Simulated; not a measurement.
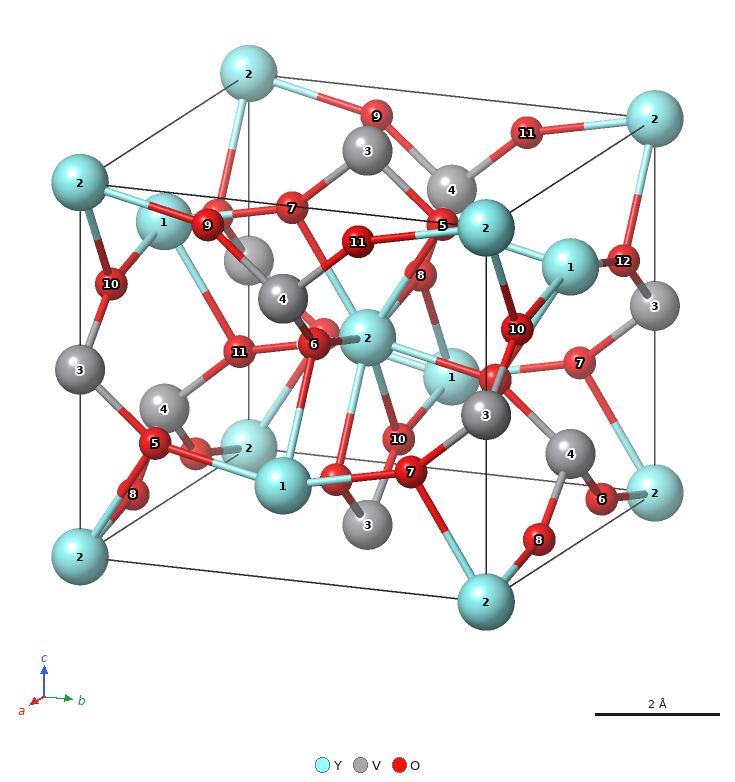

The input geometry (ball-and-stick view of the cell 2 times as large as that of the calculation, set on its symmetry axes, seen slightly off an axis; atoms are numbered from 1 in the order of the input).

# Field-gradient calculation of YVO4

System: YVO4 (12 atoms in the cell).
Method: DFT, PBE, plane waves, PAW, no spin polarisation.

The structure derives from an entry of the Crystallography Open Database. Figures and captions count atoms from 1; the log counts them from 0 in places.

### The input
```yaml
crystal:
  lattice:
    - [-3.56, 3.56, 3.1445]
    - [3.56, -3.56, 3.1445]
    - [3.56, 3.56, -3.1445]
  atoms:
    - { symbol: "Y", position: [0.75, 0.25, 0.5] }
    - { symbol: "Y", position: [0.0, 0.0, 0.0] }
    - { symbol: V, position: [0.5, 0.5, 0.0] }
    - { symbol: V, position: [0.25, 0.75, 0.5] }
    - { symbol: O, position: [0.5103, 0.3251, 0.1852] }
    - { symbol: O, position: [0.0751, 0.3899, 0.3148] }
    - { symbol: O, position: [0.1399, 0.3251, 0.8148] }
    - { symbol: O, position: [0.0751, 0.7603, 0.6852] }
    - { symbol: O, position: [0.2397, 0.9249, 0.3148] }
    - { symbol: O, position: [0.6749, 0.4897, 0.8148] }
    - { symbol: O, position: [0.6101, 0.9249, 0.6852] }
    - { symbol: O, position: [0.6749, 0.8601, 0.1852] }
kpoints:
  mp_grid: { grid: [8, 8, 8] }
scf:
  occupations: { method: fermi_dirac, width: 0.02 }
hamiltonian:
  xc: pbe
  pseudopotentials: { kind: paw, frozen_core: stored }
output:
  forces: true
  stress: true
  populations: true
  efg: { quadrupole_moments_barn: { V: -0.052, O: -0.02558 } }
```

Hardware: 1 thread of Intel Xeon @ 2.90GHz (Ice Lake), 64 GiB of memory available, shared host.

Launch command:
```bash
dft run input.yaml --threads 1 --pin off --max-ram 3072MiB --backend cpu --events-out ev --progress --plain --runs-dir out
```

### The program's output
```
Y: output.efg is read without spin–orbit coupling, which moves field gradients at and beside such atoms by some per cent and up to a factor of two; PAW files take it under magnetization.noncollinear and magnetization.spin_orbit
Engine: dft, x86_64-unknown-linux-gnu
Pseudopotentials: kind: paw
Pseudopotential: Y, paw, valence charge 11, recommended cutoff 420 eV (normal), Y.paw
Pseudopotential: V, paw, valence charge 13, recommended cutoff 420 eV (normal), V.paw
Pseudopotential: O, paw, valence charge 6, recommended cutoff 420 eV (normal), O.paw
Functional definition: PBE
  parameter kappa = 0.804
  parameter beta = 0.06672455060314922
  exchange = pbe_x(kappa = kappa, mu = beta*pi^2/3)
  correlation = pbe_c(beta = beta)
Crystal: 12 atoms, lattice volume = 159.409 Å³
Basis set: ecut = 420 eV, 3111 PW (Γ), exchange–correlation on 80×80×80 points (8 copies of the dense FFT grid, shifted against one another)
Bands: 60, of which v1, the nominal top of the filled ones, is band 48 counted from 1 (47 counted from 0)
Symmetry: 16 space group operations
Space group: I41/amd (ITA 141), of the structure as read, at distance tolerance 5.4e-5 Å
k-points: 59 of 512
Non-local potential: Y, projectors of the file, l = 0: 3, l = 1: 2, l = 2: 2, l = 3: 1
Non-local potential: V, projectors of the file, l = 0: 3, l = 1: 2, l = 2: 3, l = 3: 1
Non-local potential: O, projectors of the file, l = 0: 2, l = 1: 2, l = 2: 1
PAW form: soft (Blöchl's): semilocal exchange-correlation on the pseudo side does not see the compensation charge
PAW one-centre angular grid: Y, 590 points (default); XC on 64 Gauss nodes
PAW one-centre angular grid: V, 590 points (default); XC on 64 Gauss nodes
PAW one-centre angular grid: O, 110 points (default); XC on 64 Gauss nodes
Initial density: superposition of atomic densities (neutral atoms: chi_scale 0, normalization atom), corrected by the library's trained network
Initial wavefunctions: pseudopotential atomic-orbital guess
Functional: x = pbe(κ = 0.804, μ = 0.2195149727645171), c = pbe(β = 0.06672455060314922)
SCF iter   1: F=—  HF=-18078.434288 eV  |F-HF|=—  |Δ(HF+E_count)|=         —  Δρ=2.25e-3  dr2=8.37e-3  ethr=1.77e-3  ⟨swp⟩=5.1  Hψ=11821  notcnv=0  defer=7
preconditioner: auto → Resta (q_TF=auto, 2.507 Å⁻¹)  ε∞=5.0  [insulator: Δε(μ)=2.922 eV  Ē_g=12.799 eV  σ=0.020 eV  W_gap=1.00  n_scr=46 (ndim 8)  ℏωp=25.6 eV  f_vac=0.072  D(μ)=0.00/eV (n_scr^D=0)  ε∞_Penn≈5.0]
SCF iter   2: F=—  HF=-18078.439802 eV  |F-HF|=—  |Δ(HF+E_count)|=   5.51e-3  Δρ=2.34e-3  dr2=8.69e-3  ethr=8.71e-6  ⟨swp⟩=2.0  Hψ=6916  notcnv=0  defer=460
SCF iter   3: F=—  HF=-18078.439171 eV  |F-HF|=—  |Δ(HF+E_count)|=   6.31e-4  Δρ=6.38e-4  dr2=2.97e-4  ethr=8.71e-6  ⟨swp⟩=2.0  Hψ=4713  notcnv=0  defer=460
SCF iter   4: F=—  HF=-18078.439771 eV  |F-HF|=—  |Δ(HF+E_count)|=   5.99e-4  Δρ=1.22e-4  dr2=9.01e-6  ethr=3.09e-7  ⟨swp⟩=2.0  Hψ=4615  notcnv=0  defer=460
SCF iter   5: F=—  HF=-18078.439735 eV  |F-HF|=—  |Δ(HF+E_count)|=   3.52e-5  Δρ=3.13e-5  dr2=1.30e-6  ethr=9.39e-9  ⟨swp⟩=2.0  Hψ=5735  notcnv=0  defer=460
SCF iter   6: F=—  HF=-18078.439736 eV  |F-HF|=—  |Δ(HF+E_count)|=   7.38e-7  Δρ=9.54e-6  dr2=1.37e-7  ethr=1.35e-9  ⟨swp⟩=2.0  Hψ=4462  notcnv=0  defer=460
SCF iter   7: F=-18078.439736 eV  HF=-18078.439736 eV  |F-HF|=2.94e-8  |Δ(HF+E_count)|=   6.18e-8  Δρ=5.03e-6  dr2=5.32e-8  ethr=1.04e-10  ⟨swp⟩=9.7  Hψ=13189  notcnv=0
SCF 1 converged in 7 iterations: F = -18078.439736 eV  dr2 = 5.32e-8
  greatest PAW one-centre occupation: 1.000 electrons in one spin orbital (limit 2), on the V atom at site 3 (counted from 0), in its partial waves of l = 0
SCF converged after 7 iterations
Free energy (F): -18078.439736 eV
Harris-Foulkes:  -18078.439736 eV  (|F-HF|=2.94e-8)
Internal energy: -18078.439736 eV  (E = F + TS)
E sigma→0 (E₀):  -18078.439736 eV
Fermi energy:    7.774492 eV
--- Per-component energies (eV) ---
  E_band       = -850.404960
  E_kinetic    = 2685.876870
  E_local      = -7270.214822  (includes V_loc(G=0)·N_el)
  E_nonlocal   = 380.018134
  E_hartree    = 2808.477356
  E_xc         = -1200.835772
  E_vxc        = -1485.535067  (∫ρ·V_xc dr)
  E_paw        = -9134.281014  (= ΣΔE_a)
  E_vpaw       = -777.532743  (= ΣTr[D̂ρ^β])
  E_aug_tail   = 0.020299  (compensation charges beyond the density's cutoff)
  E_ewald      = -6347.500787
  E_smearing   = -0.000000  (= −TS)
  E_closure    = -0.000000  (closes the sum)
  Σ components = -18078.439736   (vs F -18078.439736, Δ=0.00e0)
--- Forces (eV/Å), atoms counted from 1 ---
  atom   1  Y      0.00000000    -0.00000000     0.00000000
  atom   2  Y      0.00000000    -0.00000000     0.00000000
  atom   3  V      0.00000000     0.00000000     0.00000000
  atom   4  V      0.00000000     0.00000000     0.00000000
  atom   5  O      0.00000000    -0.12130820     0.13170996
  atom   6  O      0.12130820    -0.00000000     0.13170996
  atom   7  O      0.00000000     0.12130820     0.13170996
  atom   8  O     -0.12130820    -0.00000000     0.13170996
  atom   9  O      0.00000000     0.12130820    -0.13170996
  atom  10  O      0.12130820    -0.00000000    -0.13170996
  atom  11  O      0.00000000    -0.12130820    -0.13170996
  atom  12  O     -0.12130820    -0.00000000    -0.13170996
  max |Σ_I F_I| component: 5.55e-17 eV/Å
--- Stress (GPa, compression-positive) ---
        2.811909       0.000000       0.000000
        0.000000       2.811909      -0.000000
       -0.000000      -0.000000       2.246154
  P = ⅓ Tr σ = 2.6233 GPa (26.233 kbar)
--- PAW observables at the nuclei: V_zz in 10²¹ V/m², potentials from the cell's mean, atoms counted from 1 ---
  atom   1  Y  V_zz =    +4.724886   η = 0.0000   by run symmetry: allowed
            electrostatic potential = -5713.585698 V   contact ρ = none
  atom   2  Y  V_zz =    +4.724886   η = 0.0000   by run symmetry: allowed
            electrostatic potential = -5713.585698 V   contact ρ = none
  atom   3  V  V_zz =    -4.105760   η = 0.0000   by run symmetry: allowed   C_q = +5.1624 MHz
            electrostatic potential = -2688.389756 V   contact ρ = none
  atom   4  V  V_zz =    -4.105760   η = 0.0000   by run symmetry: allowed   C_q = +5.1624 MHz
            electrostatic potential = -2688.389756 V   contact ρ = none
  atom   5  O  V_zz =    +1.897072   η = 0.9318   by run symmetry: allowed   C_q = -1.1734 MHz
            electrostatic potential = -623.022797 V   contact ρ = none
  atom   6  O  V_zz =    +1.897072   η = 0.9318   by run symmetry: allowed   C_q = -1.1734 MHz
            electrostatic potential = -623.022797 V   contact ρ = none
  atom   7  O  V_zz =    +1.897072   η = 0.9318   by run symmetry: allowed   C_q = -1.1734 MHz
            electrostatic potential = -623.022797 V   contact ρ = none
  atom   8  O  V_zz =    +1.897072   η = 0.9318   by run symmetry: allowed   C_q = -1.1734 MHz
            electrostatic potential = -623.022797 V   contact ρ = none
  atom   9  O  V_zz =    +1.897072   η = 0.9318   by run symmetry: allowed   C_q = -1.1734 MHz
            electrostatic potential = -623.022797 V   contact ρ = none
  atom  10  O  V_zz =    +1.897072   η = 0.9318   by run symmetry: allowed   C_q = -1.1734 MHz
            electrostatic potential = -623.022797 V   contact ρ = none
  atom  11  O  V_zz =    +1.897072   η = 0.9318   by run symmetry: allowed   C_q = -1.1734 MHz
            electrostatic potential = -623.022797 V   contact ρ = none
  atom  12  O  V_zz =    +1.897072   η = 0.9318   by run symmetry: allowed   C_q = -1.1734 MHz
            electrostatic potential = -623.022797 V   contact ρ = none
--- Band table (eV; the first three rows and the last of 59) ---
  k-point 0: bands = ["-57.2710", "-57.2704", "-33.3726", "-33.3479", "-31.3408", "-31.3408", "-31.1679", "-31.1679", "-31.1630", "-31.1630", "-13.8689", "-13.8689", "-13.7047", "-13.5602", "-13.4475", "-13.4475", "-10.4844", "-9.8204", "-9.4853", "-9.4465", "-9.4465", "-9.1584", "-9.0902", "-9.0902", "2.1810", "2.5787", "2.7616", "2.7953", "3.0629", "3.0629", "3.4419", "3.4969", "3.4969", "3.7516", "3.7516", "3.8164", "3.9547", "4.5267", "4.5745", "4.7674", "5.0668", "5.0668", "5.8686", "5.9057", "5.9057", "5.9164", "5.9164", "6.3046", "9.2004", "9.8880", "10.0949", "10.1352", "10.4731", "11.5603", "11.6627", "11.6627", "12.1508", "12.1508", "12.7395", "13.5200"]
  k-point 1: bands = ["-57.2710", "-57.2704", "-33.3716", "-33.3488", "-31.3408", "-31.3408", "-31.1678", "-31.1677", "-31.1632", "-31.1632", "-13.8771", "-13.8573", "-13.6744", "-13.6057", "-13.4704", "-13.4219", "-10.4267", "-9.8096", "-9.5695", "-9.4627", "-9.3370", "-9.2444", "-9.1396", "-9.0299", "2.2159", "2.5915", "2.7639", "2.7841", "3.0397", "3.1254", "3.3648", "3.4499", "3.5350", "3.5569", "3.7810", "4.0151", "4.0422", "4.5456", "4.5690", "4.8342", "5.0660", "5.0994", "5.8001", "5.8249", "5.8518", "5.8710", "5.9326", "6.2711", "9.2689", "9.8884", "10.0653", "10.1613", "10.4982", "11.5008", "11.5775", "11.6392", "11.9937", "12.0826", "12.9046", "13.5403"]
  k-point 2: bands = ["-57.2709", "-57.2705", "-33.3690", "-33.3515", "-31.3408", "-31.3408", "-31.1672", "-31.1672", "-31.1637", "-31.1637", "-13.8829", "-13.8229", "-13.6860", "-13.6055", "-13.5310", "-13.3995", "-10.2664", "-9.7785", "-9.6267", "-9.5072", "-9.3675", "-9.2800", "-9.2071", "-8.9806", "2.3155", "2.6218", "2.7661", "2.7709", "2.9756", "3.1776", "3.2840", "3.3675", "3.3973", "3.6585", "3.8416", "4.1553", "4.2749", "4.4372", "4.6669", "4.9918", "5.0610", "5.1981", "5.6119", "5.6612", "5.7162", "5.7829", "5.9308", "6.1752", "9.4522", "9.8928", "9.9968", "10.2070", "10.5813", "11.3854", "11.3929", "11.5370", "11.6524", "11.9012", "13.3249", "13.5555"]
  k-point 58: bands = ["-57.2707", "-57.2707", "-33.3602", "-33.3602", "-31.3407", "-31.3407", "-31.1687", "-31.1687", "-31.1623", "-31.1623", "-13.8915", "-13.8915", "-13.6389", "-13.6389", "-13.4292", "-13.4292", "-10.1481", "-10.1481", "-9.4073", "-9.4073", "-9.3234", "-9.3234", "-9.1288", "-9.1288", "2.4948", "2.4948", "2.8490", "2.8490", "2.8581", "2.8581", "3.7716", "3.7716", "3.8244", "3.8244", "4.1511", "4.1511", "4.1738", "4.1738", "4.4396", "4.4396", "5.2375", "5.2375", "5.4275", "5.4275", "5.4816", "5.4816", "5.7547", "5.7547", "9.9178", "9.9178", "10.1948", "10.1948", "11.0100", "11.0100", "11.4736", "11.4736", "12.1392", "12.1392", "13.4659", "13.4659"]
--- Löwdin populations: 12 sites ---
  site symbol       q [e]
     0      Y      9.8195
     1      Y      9.8195
     2      V     11.6411
     3      V     11.6411
     4      O      6.5951
     5      O      6.5951
     6      O      6.5951
     7      O      6.5951
     8      O      6.5951
     9      O      6.5951
    10      O      6.5951
    11      O      6.5951
  spilling = 0.003310 (of n_electrons = 96.000000)
```

### File populations.tsv
```
# site	symbol	l	j	q
# orbitals = lowdin
# n_electrons = 96.000000
# spilling = 0.003310
0	Y	0_4S	-	1.972390
0	Y	0_5S	-	0.341858
0	Y	1_4P	-	5.978185
0	Y	2_4D	-	1.527116
1	Y	0_4S	-	1.972390
1	Y	0_5S	-	0.341858
1	Y	1_4P	-	5.978185
1	Y	2_4D	-	1.527116
2	V	0_3S	-	1.983730
2	V	0_4S	-	0.342727
2	V	1_3P	-	5.966903
2	V	2_3D	-	3.347784
3	V	0_3S	-	1.983730
3	V	0_4S	-	0.342727
3	V	1_3P	-	5.966903
3	V	2_3D	-	3.347784
4	O	0_2S	-	1.749105
4	O	1_2P	-	4.846000
5	O	0_2S	-	1.749105
5	O	1_2P	-	4.846000
6	O	0_2S	-	1.749105
6	O	1_2P	-	4.846000
7	O	0_2S	-	1.749105
7	O	1_2P	-	4.846000
8	O	0_2S	-	1.749105
8	O	1_2P	-	4.846000
9	O	0_2S	-	1.749105
9	O	1_2P	-	4.846000
10	O	0_2S	-	1.749105
10	O	1_2P	-	4.846000
11	O	0_2S	-	1.749105
11	O	1_2P	-	4.846000
```

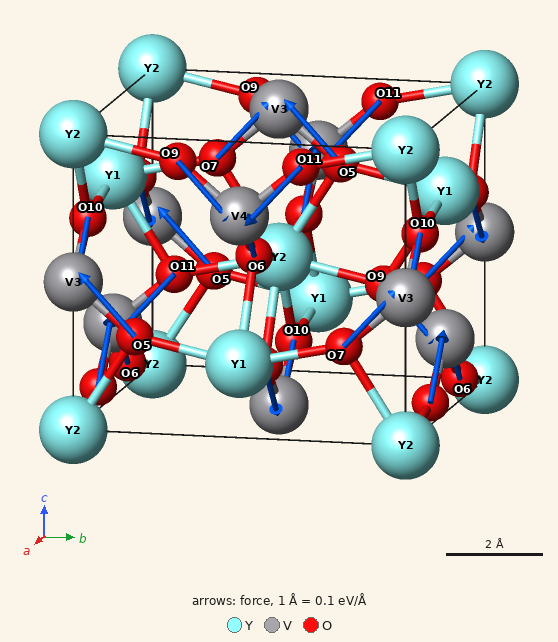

Forces on the atoms as blue arrows (ball-and-stick view of the cell 2 times as large as that of the calculation, set on its symmetry axes, seen slightly off an axis; atoms are numbered from 1 in the order of the input). The largest act on all 8 O atoms (0.18 eV/Å). The geometry is not a stationary point of this energy.

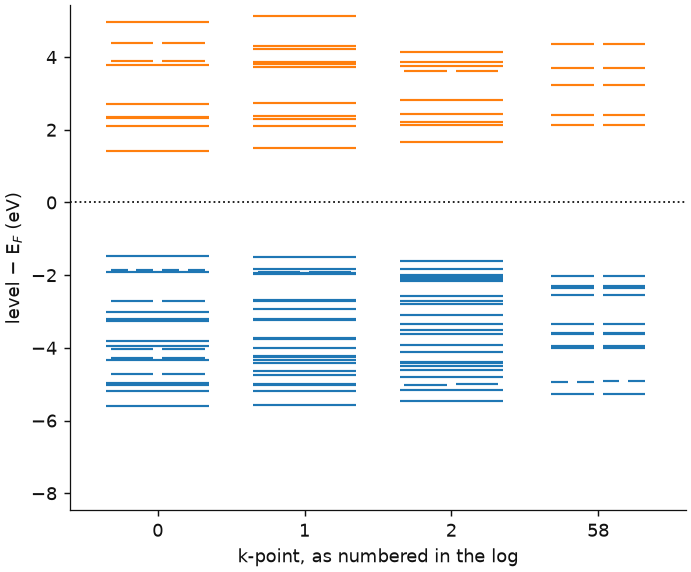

Kohn–Sham levels near the Fermi level (dotted) at the few k-points that the log prints; levels within 0.02 eV of each other stand side by side. Among these points the highest filled and lowest empty levels are 2.90 eV apart, which is the gap on the mesh.

### Key numbers

```csv
quantity,value
outcome,converged
space group (tolerance 0.01 Å),I4₁/amd (141)
electrons treated,96
free energy,−18078.4397 eV
Fermi energy,7.774 eV
gap on the k-point mesh,2.90 eV
pressure,2.62 GPa
field gradient V_zz (10²¹ V/m²),"Y 4.72, Y 4.72, V −4.11, V −4.11, O 1.90, O 1.90, O 1.90, O 1.90 (the first 8 of 12 sites)"
"largest force (length of the vector), held atoms and coordinates included",0.179 eV/Å
wall time,28 s
peak memory,0.74 GiB
```

### Remarks

Settings chosen away from the usual ones: kpoints.mp_grid.grid = [8, 8, 8]. The program warns: the field gradients leave out spin–orbit coupling.
